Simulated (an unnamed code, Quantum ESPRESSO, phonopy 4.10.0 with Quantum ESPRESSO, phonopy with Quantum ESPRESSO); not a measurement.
## CsCaF3 (Pm-3m): converging finite-displacement phonons

Which setting is enough for the force constants of CsCaF3 (Pm-3m)?

Main program and level: Quantum ESPRESSO 7.5; DFT LDA, scalar-relativistic, plane waves, JTH PAW pseudopotentials (first level).

## Step 1: Starting point

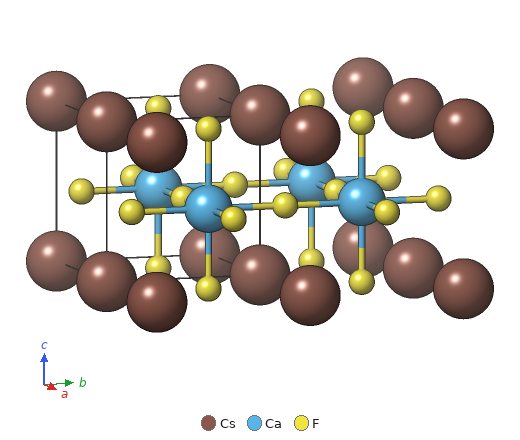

The starting structure, seen slightly off an axis (caesium brown, calcium blue, fluorine yellow). 2×2×1 cells are drawn. Some periodic images of atoms are drawn too.

## Step 2: A first look

A cheap run with smearing and empty bands tells whether the crystal has a gap, which sets the smearing width and the k meshes later on.

This step: DFT LDA, scalar-relativistic, plane waves, PAW; PAW set soft_1 (unnamed code).

Contents of input.yaml:

```yaml
crystal:
  lattice:
    - [4.52053103, 0.0, 0.0]
    - [0.0, 4.52053103, 0.0]
    - [0.0, 0.0, 4.52053103]
  atoms:
    - { symbol: Cs, position: [0.0, 0.0, 0.0] }
    - { symbol: Ca, position: [0.5, 0.5, 0.5] }
    - { symbol: F, position: [0.0, 0.5, 0.5] }
    - { symbol: F, position: [0.5, 0.0, 0.5] }
    - { symbol: F, position: [0.5, 0.5, 0.0] }
kpoints:
  mp_grid: { grid: [4, 4, 4] }
hamiltonian:
  xc: lda
  pseudopotentials: { kind: paw, paw: { folder: soft_1 }, xc_functional: pbe }
scf:
  occupations: { method: gaussian, width: 0.1 }
output:
  forces: true
  stress: true
  eigenvalues: true
```

Run with:

```console
> dft run input.yaml --threads 2 --pin off --max-ram 5120MiB --backend cpu --events-out ev --progress --plain --runs-dir out
```

Numbers of over 12 decimals in the logs are rounded to 6 here.

The program printed:

```text
Engine: dft, aarch64-unknown-linux-gnu
Pseudopotentials: kind: paw
Pseudopotential: Cs, paw, valence charge 9, recommended cutoff 420 eV (normal), soft_1/Cs.paw
Pseudopotential: Ca, paw, valence charge 10, recommended cutoff 420 eV (normal), soft_1/Ca.paw
Pseudopotential: F, paw, valence charge 7, recommended cutoff 420 eV (normal), soft_1/F.paw
Functional definition: SPW92
  exchange = slater_x
  correlation = pw_c
Crystal: 5 atoms, lattice volume = 92.378 Å³
Basis set: ecut = 420 eV, 1839 PW (Γ)
Bands: 25, of which v1, the nominal top of the filled ones, is band 20 counted from 1 (19 counted from 0)
Symmetry: 48 space group operations
Space group: Pm-3m (ITA 221), of the structure as read, at distance tolerance 4.5e-5 Å
k-points: 10 of 64
Non-local potential: Cs, projectors of the file, l = 0: 3, l = 1: 2, l = 2: 2, l = 3: 2
Non-local potential: Ca, projectors of the file, l = 0: 3, l = 1: 2, l = 2: 2
[...]
Σ components = -9668.153130   (vs F -9668.153130, Δ=0.00e0)
--- Forces (eV/Å), atoms counted from 1 ---
  atom   1  Cs    -0.00000000     0.00000000     0.00000000
  atom   2  Ca     0.00000000     0.00000000     0.00000000
  atom   3  F      0.00000000     0.00000000     0.00000000
  atom   4  F      0.00000000    -0.00000000    -0.00000000
  atom   5  F      0.00000000     0.00000000    -0.00000000
  max |Σ_I F_I| component: 1.09e-28 eV/Å
--- Stress (GPa, compression-positive) ---
       -4.097238       0.000000       0.000000
        0.000000      -4.097238       0.000000
        0.000000       0.000000      -4.097238
  P = ⅓ Tr σ = -4.0972 GPa (-40.972 kbar)
--- Band table (eV; the first three rows and the last of 10) ---
  k-point 0: bands = [... 16 lower, 1.8604, 2.2336, 2.2336, 2.2336, 9.0796, 10.2641, 10.2641, 10.6429]
  k-point 1: bands = [... 16 lower, 1.8174, 1.8417, 2.1365, 2.1365, 9.9070, 10.7038, 10.8346, 11.0990]
  k-point 2: bands = [... 16 lower, 1.8629, 1.8629, 2.0041, 2.0041, 10.7769, 11.0795, 11.2611, 11.7247]
  k-point 9: bands = [... 16 lower, 1.7906, 2.2541, 2.2541, 2.2541, 11.0593, 11.0593, 11.0593, 12.2703]
[key lines of the parts left out:]
SCF converged after 9 iterations
Free energy (F): -9668.153130 eV
Fermi energy:    5.667700 eV
```

It took 0.89 s on 2 threads of Arm Neoverse V2, shared host; peak memory 0.32 GiB.

Worked out from the results:

- pressure: -4.097 GPa
- gap on the k-mesh: 6.825 eV
- volume per atom: 18.48 Å³

A gap of 6.8 eV opens on this mesh, so the crystal is taken as an insulator; the start stands at -4.1 GPa.

## Step 3: Relaxing the cell, Quantum ESPRESSO LDA

A level has its own equilibrium cell, which is sought here. Plane waves with JTH PAW potentials: the basis doesn't move with the atoms and converges with the cutoff.

This step: DFT LDA, scalar-relativistic, plane waves, JTH PAW pseudopotentials (Quantum ESPRESSO 7.5).

Contents of relax.py:

```python
import os
import numpy as np
from ase.io import read, write
from ase.calculators.espresso import Espresso, EspressoProfile
from ase.constraints import FixSymmetry
from ase.optimize import BFGS
from ase.filters import FrechetCellFilter

def calculator(label):
    return Espresso(profile=EspressoProfile(command='mpirun -n 2 pw.x -nk 2', pseudo_dir=os.path.abspath('pseudo')), directory=label,
                    pseudopotentials={'Cs': 'Cs.upf', 'Ca': 'Ca.upf', 'F': 'F.upf'}, kpts=(4, 4, 4),
                    input_data=dict(ecutwfc=68.0, ecutrho=340.0, occupations='smearing', smearing='gaussian', degauss=0.002, conv_thr=1e-10,
                                    mixing_beta=0.7, electron_maxstep=200, tprnfor=True, tstress=True))

atoms = read('POSCAR')
atoms.set_constraint(FixSymmetry(atoms, symprec=1e-3))
atoms.calc = calculator('relax')
opt = BFGS(FrechetCellFilter(atoms), trajectory='relax.traj')
if not opt.run(fmax=0.002, steps=80):
    raise RuntimeError('relaxation not converged')
print('cell', atoms.cell.cellpar().round(4), 'volume per atom', round(atoms.get_volume() / len(atoms), 4))
```

Contents of POSCAR:

```
Cs Ca F 
 1.0000000000000000
     4.5205310299999999    0.0000000000000000    0.0000000000000000
     0.0000000000000000    4.5205310299999999    0.0000000000000000
     0.0000000000000000    0.0000000000000000    4.5205310299999999
 Cs  Ca  F  
   1   1   3
Direct
  0.0000000000000000  0.0000000000000000  0.0000000000000000
  0.5000000000000000  0.5000000000000000  0.5000000000000000
  0.0000000000000000  0.5000000000000000  0.5000000000000000
  0.5000000000000000  0.0000000000000000  0.5000000000000000
  0.5000000000000000  0.5000000000000000  0.0000000000000000
```

Run with:

```console
> python relax.py
```

The program printed:

```text
[clock times left out]
Step          Energy          fmax
BFGS:    0    -9649.750590        0.489635
BFGS:    1    -9649.759874        0.466502
BFGS:    2    -9649.835390        0.074814
BFGS:    3    -9649.839056        0.007993
BFGS:    4    -9649.838666        0.000408
cell [ 4.4041  4.4041  4.4041 90.     90.     90.    ] volume per atom 17.0847
```

The steps of the relaxation:

```
step  energy less that of the first step (eV)  volume (Å³)
   1                                   0.0000        92.38
   2                                  -0.0093        91.99
   3                                  -0.0848        84.53
   4                                  -0.0885        85.52
   5                                  -0.0881        85.42
```

```
conventional cell, symmetrised  before  after  change
                         a (Å)   4.521  4.404  -2.6 %
                         b (Å)   4.521  4.404  -2.6 %
                         c (Å)   4.521  4.404  -2.6 %
              volume (Å³/atom)   18.48  17.08  -7.5 %
```

Final coordinates:

```
CELL_PARAMETERS angstrom
4.40412 0.00000 0.00000
0.00000 4.40412 0.00000
0.00000 0.00000 4.40412
ATOMIC_POSITIONS crystal
Cs 0.00000 0.00000 0.00000
Ca 0.50000 0.50000 0.50000
F 0.00000 0.50000 0.50000
F 0.50000 0.00000 0.50000
F 0.50000 0.50000 0.00000
```

Worked out from the results:

```yaml
volume_per_atom: 17.08 Å³
```

The cutoff is raised for this step, since the stress converges more slowly than the forces and a low one would shrink the cell.

## Step 4: Displaced cells, k mesh 5×5×5

At the zone centre all cells move alike, so single atoms of the unit cell are moved, by 0.02 Å along the few directions that symmetry leaves unlike.

Contents of forces.py:

```python
import os
import numpy as np
from ase.io import read, write
from ase.calculators.espresso import Espresso, EspressoProfile
from glob import glob

def calculator(label):
    return Espresso(profile=EspressoProfile(command='mpirun -n 2 pw.x -nk 2', pseudo_dir=os.path.abspath('pseudo')), directory=label,
                    pseudopotentials={'Cs': 'Cs.upf', 'Ca': 'Ca.upf', 'F': 'F.upf'}, kpts=(5, 5, 5),
                    input_data=dict(ecutwfc=50.0, ecutrho=250.0, occupations='smearing', smearing='gaussian', degauss=0.002, conv_thr=1e-10,
                                    mixing_beta=0.7, electron_maxstep=200, tprnfor=True, tstress=False))

forces = []
for name in sorted(glob('POSCAR-*')):
    atoms = read(name, format='vasp')
    atoms.calc = calculator(name.replace('POSCAR', 'disp'))
    forces.append(atoms.get_forces())
    print(name, 'energy', round(atoms.get_potential_energy(), 6), 'eV  largest force', round(float(abs(forces[-1]).max()), 5), 'eV/A', flush=True)
np.save('forces.npy', np.array(forces))
```

Contents of POSCAR:

```
Cs Ca F 
 1.0000000000000000
     4.4041226999999994    0.0000000000000000    0.0000000000000000
     0.0000000000000000    4.4041226999999994    0.0000000000000000
     0.0000000000000000    0.0000000000000000    4.4041226999999994
 Cs  Ca  F  
   1   1   3
Direct
  0.0000000000000000  0.0000000000000000  0.0000000000000000
  0.5000000000000000  0.5000000000000000  0.5000000000000000
  0.0000000000000000  0.5000000000000000  0.5000000000000000
  0.5000000000000000  0.0000000000000000  0.5000000000000000
  0.5000000000000000  0.5000000000000000  0.0000000000000000
```

Contents of displace.py:

```python
import phonopy
from phonopy.interface.calculator import read_crystal_structure, write_supercells_with_displacements

cell, info = read_crystal_structure('POSCAR', interface_mode='vasp')
ph = phonopy.Phonopy(cell, supercell_matrix=[1, 1, 1], primitive_matrix='P')
ph.generate_displacements(distance=0.02)
write_supercells_with_displacements('vasp', ph.supercell, ph.supercells_with_displacements)
ph.save('phonopy_disp.yaml')
print(len(ph.supercells_with_displacements), 'displaced supercells of', len(ph.supercell), 'atoms')
```

Run with:

```console
> python displace.py
> python forces.py
```

The program printed:

```text
POSCAR-001 energy -9649.698836 eV  largest force 0.04031 eV/A
POSCAR-002 energy -9649.697476 eV  largest force 0.17653 eV/A
POSCAR-003 energy -9649.698261 eV  largest force 0.12148 eV/A
```

The largest force components lie between 0.040 and 0.18 eV/Å. The forces are taken at 50 Ry, well under the cutoff of the relaxation, so they carry a larger basis error.

## Step 5: From forces to phonons, k mesh 5×5×5

Forces over shifts give the constants, symmetry fills in the rest, and the drift of the forces is removed so that the acoustic modes vanish at Γ.

Contents of phonons.py:

```python
import numpy as np
import phonopy

ph = phonopy.load('phonopy_disp.yaml', produce_fc=False, is_nac=False)
f = np.load('forces.npy')
ph.forces = f - f.mean(axis=1, keepdims=True)
ph.produce_force_constants()
ph.symmetrize_force_constants()
ph.run_qpoints([[0, 0, 0]])
print('THz', np.round(ph.qpoints.frequencies[0], 3))
ph.set_irreps([0, 0, 0], degeneracy_tolerance=0.05)
ph.show_irreps()
```

Run with:

```console
> python phonons.py
```

The program printed:

```text
THz [-0.    -0.     0.     2.914  2.914  2.914  3.67   3.67   3.67   5.211
  5.211  5.211 12.231 12.231 12.231]

-------------------------------
  Irreducible representations
-------------------------------
q-point: [0. 0. 0.]
Point group: m-3m
Point group at q-point: m-3m

Original rotation matrices:

     1         2         3         4         5         6
 --------  --------  --------  --------  --------  --------
  1  0  0  -1  0  0   0 -1  0   0  1  0  -1  0  0   1  0  0
  0  1  0   0 -1  0   1  0  0  -1  0  0   0 -1  0   0  1  0
  0  0  1   0  0 -1   0  0  1   0  0 -1   0  0  1   0  0 -1

     7         8         9        10        11        12
 --------  --------  --------  --------  --------  --------
  0  1  0   0 -1  0   1  0  0  -1  0  0   0 -1  0   0  1  0
 -1  0  0   1  0  0   0 -1  0   0  1  0  -1  0  0   1  0  0
  0  0  1   0  0 -1   0  0 -1   0  0  1   0  0 -1   0  0  1

    13        14        15        16        17        18
 --------  --------  --------  --------  --------  --------
 -1  0  0   1  0  0   0  1  0   0 -1  0   0  0  1   0  0 -1
  0  1  0   0 -1  0   1  0  0  -1  0  0   1  0  0  -1  0  0
  0  0 -1   0  0  1   0  0 -1   0  0  1   0  1  0   0 -1  0

    19        20        21        22        23        24
 --------  --------  --------  --------  --------  --------
  0  0  1   0  0 -1   0  0  1   0  0 -1   0  0  1   0  0 -1
  0 -1  0   0  1  0  -1  0  0   1  0  0   0  1  0   0 -1  0
  1  0  0  -1  0  0   0 -1  0   0  1  0  -1  0  0   1  0  0

    25        26        27        28        29        30
 --------  --------  --------  --------  --------  --------
  0  0 -1   0  0  1   0  0 -1   0  0  1   0  0 -1   0  0  1
  1  0  0  -1  0  0   0 -1  0   0  1  0  -1  0  0   1  0  0
  0 -1  0   0  1  0  -1  0  0   1  0  0   0  1  0   0 -1  0

    31        32        33        34        35        36
 --------  --------  --------  --------  --------  --------
  0  0 -1   0  0  1   0  1  0   0 -1  0   1  0  0  -1  0  0
[...]
37        38        39        40        41        42
 --------  --------  --------  --------  --------  --------
[...]
43        44        45        46        47        48
 --------  --------  --------  --------  --------  --------
[...]
Transformation matrix:

 1.000  0.000  0.000
 0.000  1.000  0.000
 0.000  0.000  1.000

Rotation matrices after transformation matrix:

     E         i        C4        S4       C4^2       sgh
 --------  --------  --------  --------  --------  --------
[...]
C4        S4       C4^2       sgh       C2        sgd
 --------  --------  --------  --------  --------  --------
[...]
C4^2       sgh       C2        sgd       C3        S6
 --------  --------  --------  --------  --------  --------
[...]
C2        sgd       C3        S6        C4        S4
 --------  --------  --------  --------  --------  --------
[...]
C3        S6        C2        sgd       C3        S6
 --------  --------  --------  --------  --------  --------
[...]
C4        S4        C3        S6        C4        S4
 --------  --------  --------  --------  --------  --------
[...]
0  1  0   0 -1  0   0  0  1   0  0 -1   0  0  1   0  0 -1
  1  0  0  -1  0  0   1  0  0  -1  0  0   0 -1  0   0  1  0

    C3        S6        C2        sgd       C3        S6
 --------  --------  --------  --------  --------  --------
  0 -1  0   0  1  0  -1  0  0   1  0  0   0 -1  0   0  1  0
  0  0  1   0  0 -1   0  0  1   0  0 -1   0  0 -1   0  0  1
 -1  0  0   1  0  0   0  1  0   0 -1  0   1  0  0  -1  0  0

    C2        sgd       C3        S6        C4        S4
 --------  --------  --------  --------  --------  --------
 -1  0  0   1  0  0   0  1  0   0 -1  0   1  0  0  -1  0  0
  0  0 -1   0  0  1   0  0 -1   0  0  1   0  0 -1   0  0  1
  0 -1  0   0  1  0  -1  0  0   1  0  0   0  1  0   0 -1  0

Character table:

  1 (  -0.000): T1u
    ( 3,   0.0) ( 3, 180.0) ( 1,   0.0) ( 1, 180.0) ( 1, 180.0) ( 1,   0.0)
    ( 1,   0.0) ( 1, 180.0) ( 1, 180.0) ( 1,   0.0) ( 1, 180.0) ( 1,   0.0)
    ( 1, 180.0) ( 1,   0.0) ( 1, 180.0) ( 1,   0.0) ( 0,   0.0) ( 0,   0.0)
    ( 1, 180.0) ( 1,   0.0) ( 0,   0.0) ( 0,   0.0) ( 1,   0.0) ( 1, 180.0)
    ( 0,   0.0) ( 0,   0.0) ( 1, 180.0) ( 1,   0.0) ( 0,   0.0) ( 0,   0.0)
    ( 1,   0.0) ( 1, 180.0) ( 0,   0.0) ( 0,   0.0) ( 1,   0.0) ( 1, 180.0)
    ( 0,   0.0) ( 0,   0.0) ( 1, 180.0) ( 1,   0.0) ( 0,   0.0) ( 0,   0.0)
    ( 1, 180.0) ( 1,   0.0) ( 0,   0.0) ( 0,   0.0) ( 1,   0.0) ( 1, 180.0)

  4 (   2.914): T1u
    ( 3,   0.0) ( 3, 180.0) ( 1,   0.0) ( 1, 180.0) ( 1, 180.0) ( 1,   0.0)
    ( 1,   0.0) ( 1, 180.0) ( 1, 180.0) ( 1,   0.0) ( 1, 180.0) ( 1,   0.0)
    ( 1, 180.0) ( 1,   0.0) ( 1, 180.0) ( 1,   0.0) ( 0,   0.0) ( 0,   0.0)
    ( 1, 180.0) ( 1,   0.0) ( 0,   0.0) ( 0,   0.0) ( 1,   0.0) ( 1, 180.0)
    ( 0,   0.0) ( 0,   0.0) ( 1, 180.0) ( 1,   0.0) ( 0,   0.0) ( 0,   0.0)
    ( 1,   0.0) ( 1, 180.0) ( 0,   0.0) ( 0,   0.0) ( 1,   0.0) ( 1, 180.0)
    ( 0,   0.0) ( 0,   0.0) ( 1, 180.0) ( 1,   0.0) ( 0,   0.0) ( 0,   0.0)
    ( 1, 180.0) ( 1,   0.0) ( 0,   0.0) ( 0,   0.0) ( 1,   0.0) ( 1, 180.0)

  7 (   3.670): T2u
[...]
10 (   5.211): T1u
[...]
13 (  12.231): T1u
    ( 3,   0.0) ( 3, 180.0) ( 1,   0.0) ( 1, 180.0) ( 1, 180.0) ( 1,   0.0)
    ( 1,   0.0) ( 1, 180.0) ( 1, 180.0) ( 1,   0.0) ( 1, 180.0) ( 1,   0.0)
    ( 1, 180.0) ( 1,   0.0) ( 1, 180.0) ( 1,   0.0) ( 0,   0.0) ( 0,   0.0)
    ( 1, 180.0) ( 1,   0.0) ( 0,   0.0) ( 0,   0.0) ( 1,   0.0) ( 1, 180.0)
    ( 0,   0.0) ( 0,   0.0) ( 1, 180.0) ( 1,   0.0) ( 0,   0.0) ( 0,   0.0)
    ( 1,   0.0) ( 1, 180.0) ( 0,   0.0) ( 0,   0.0) ( 1,   0.0) ( 1, 180.0)
    ( 0,   0.0) ( 0,   0.0) ( 1, 180.0) ( 1,   0.0) ( 0,   0.0) ( 0,   0.0)
    ( 1, 180.0) ( 1,   0.0) ( 0,   0.0) ( 0,   0.0) ( 1,   0.0) ( 1, 180.0)
```

Numbers from this step:

```
highest optical zone-centre mode (no LO-TO term) : 408 cm⁻¹
lowest optical zone-centre mode                  : 97.21 cm⁻¹
```

No LO-TO term; unit eigenvectors of the mass-weighted matrix. The modes at Γ (shares of kinetic energy by element, %):

```
mode  frequency (cm⁻¹)  symmetry  Cs %  Ca %  F %
   1               0.0       T1u    58    17   25
   2               0.0       T1u    58    17   25
   3               0.0       T1u    58    17   25
   4              97.2       T1u    42    17   41
   5              97.2       T1u    42    17   41
   6              97.2       T1u    42    17   41
   7             122.4       T2u     0     0  100
   8             122.4       T2u     0     0  100
   9             122.4       T2u     0     0  100
  10             173.8       T1u     1    37   62
  11             173.8       T1u     1    37   62
  12             173.8       T1u     1    37   62
  13             408.0       T1u     0    28   72
  14             408.0       T1u     0    28   72
  15             408.0       T1u     0    28   72
```

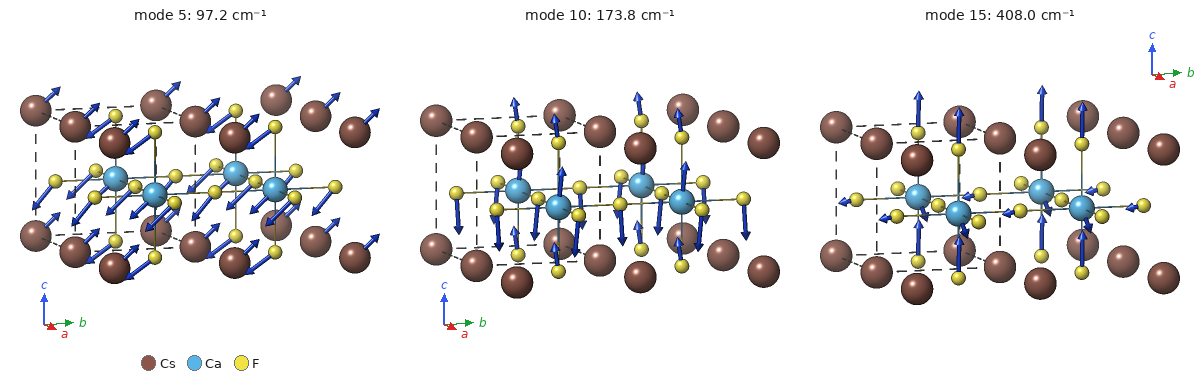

Displacement patterns of modes 5, 10 and 15 at Γ; arrows are exaggerated. 2×2×1 cells are drawn. Some periodic images of atoms are drawn too.

The lowest optical mode at Γ lies at 97 cm⁻¹.

## Step 6: Forces on displaced atoms, k mesh 1×1×1

Forces are sums over the zone, so the k mesh is scanned at a fixed cell.

forces.py, as its differences from that of step 4:

```diff
@@ -7,4 +7,4 @@
 def calculator(label):
-    return Espresso(profile=EspressoProfile(command='mpirun -n 2 pw.x -nk 2', pseudo_dir=os.path.abspath('pseudo')), directory=label,
-                    pseudopotentials={'Cs': 'Cs.upf', 'Ca': 'Ca.upf', 'F': 'F.upf'}, kpts=(5, 5, 5),
+    return Espresso(profile=EspressoProfile(command='mpirun -n 2 pw.x', pseudo_dir=os.path.abspath('pseudo')), directory=label,
+                    pseudopotentials={'Cs': 'Cs.upf', 'Ca': 'Ca.upf', 'F': 'F.upf'}, kpts=(1, 1, 1),
                     input_data=dict(ecutwfc=50.0, ecutrho=250.0, occupations='smearing', smearing='gaussian', degauss=0.002, conv_thr=1e-10,
```

POSCAR is that of step 4.

displace.py is that of step 4.

Run with:

```console
> python displace.py
> python forces.py
```

The program printed:

```text
POSCAR-001 energy -9643.812704 eV  largest force 0.0698 eV/A
POSCAR-002 energy -9643.81374 eV  largest force 0.17309 eV/A
POSCAR-003 energy -9643.812367 eV  largest force 0.10899 eV/A
```

The largest force components lie between 0.070 and 0.17 eV/Å.

## Step 7: From forces to phonons, k mesh 1×1×1

phonons.py is that of step 5.

Run with:

```console
> python phonons.py
```

The program printed:

```text
THz [-12.289 -12.289 -12.289 -10.474 -10.474 -10.474  -3.53   -3.53   -3.53
  -0.      0.      0.      8.268   8.268   8.268]

-------------------------------
  Irreducible representations
-------------------------------
q-point: [0. 0. 0.]
Point group: m-3m
Point group at q-point: m-3m

Original rotation matrices:

     1         2         3         4         5         6
 --------  --------  --------  --------  --------  --------
  1  0  0  -1  0  0   0 -1  0   0  1  0  -1  0  0   1  0  0
  0  1  0   0 -1  0   1  0  0  -1  0  0   0 -1  0   0  1  0
  0  0  1   0  0 -1   0  0  1   0  0 -1   0  0  1   0  0 -1

     7         8         9        10        11        12
 --------  --------  --------  --------  --------  --------
[...]
13        14        15        16        17        18
 --------  --------  --------  --------  --------  --------
[...]
37        38        39        40        41        42
[...]
43        44        45        46        47        48
[...]
Transformation matrix:

 1.000  0.000  0.000
[...]
C2        sgd       C3        S6        C4        S4
[...]
C3        S6        C2        sgd       C3        S6
[...]
C4        S4        C3        S6        C4        S4
[...]
C3        S6        C2        sgd       C3        S6
 --------  --------  --------  --------  --------  --------
[...]
C2        sgd       C3        S6        C4        S4
 --------  --------  --------  --------  --------  --------
[...]
0  0 -1   0  0  1   0  0 -1   0  0  1   0  0 -1   0  0  1
  0 -1  0   0  1  0  -1  0  0   1  0  0   0  1  0   0 -1  0

Character table:

  1 ( -12.289): T1u
    ( 3,   0.0) ( 3, 180.0) ( 1,   0.0) ( 1, 180.0) ( 1, 180.0) ( 1,   0.0)
    ( 1,   0.0) ( 1, 180.0) ( 1, 180.0) ( 1,   0.0) ( 1, 180.0) ( 1,   0.0)
    ( 1, 180.0) ( 1,   0.0) ( 1, 180.0) ( 1,   0.0) ( 0,   0.0) ( 0,   0.0)
[...]
4 ( -10.474): T2u
[...]
7 (  -3.530): T1u
[...]
10 (  -0.000): T1u
[...]
13 (   8.268): T1u
[...]
( 0,   0.0) ( 0,   0.0) ( 1, 180.0) ( 1,   0.0) ( 0,   0.0) ( 0,   0.0)
    ( 1, 180.0) ( 1,   0.0) ( 0,   0.0) ( 0,   0.0) ( 1,   0.0) ( 1, 180.0)
```

The highest optical mode goes from 408 cm⁻¹ in the first run to 276 cm⁻¹ in the same cell. An imaginary mode of 410i cm⁻¹ appears.

[end of part 1 of 3]

[Host names and launcher messages were left out of these logs when they were recorded.]

[Logs are printed without paths, hosts, clocks, repeated set-up lines and the standing remarks that a program may print on its own settings, such as how far it seeks lower states.]

[Hosts, paths, dates, database ids (printed as entryN), source tags and the programs' standing remarks are cut or masked in the printed files.]
